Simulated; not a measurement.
# Which axis? Three views of As₄Se₃

As₄Se₃, orthorhombic, space group Pnma (No. 62), with a = 9.743 Å, b = 8.282 Å and c = 10.822 Å. Cell and atoms were relaxed with r²SCAN.

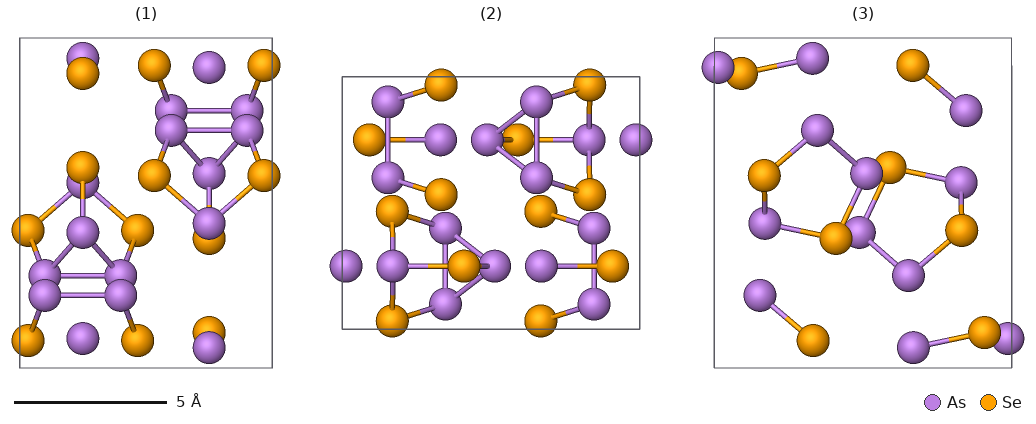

**Panel (1) looks down which axis?** Down a: its outline is spanned by b and c (8.28 by 10.82 Å), which the scale bar confirms.

**Panel (2) looks down which axis?** Down c: its outline is spanned by a and b (9.74 by 8.28 Å), which the scale bar confirms.

**Panel (3) looks down which axis?** Down b: its outline is spanned by a and c (9.74 by 10.82 Å), which the scale bar confirms.

Atoms that lie behind one another merge in such a view: the 28 balls drawn show at 28 places down a, 20 places down b and 28 places down c.

Whether As₄Se₃ takes this structure at room conditions isn't tested here.

Run time: 8.2 min on 4 threads of Intel Xeon Platinum 8375C at 2.90GHz (Ice Lake), shared host (cell relaxation, r2SCAN, As4Se3, 28 atoms, k-mesh 3×4×3, cutoff 500 eV).
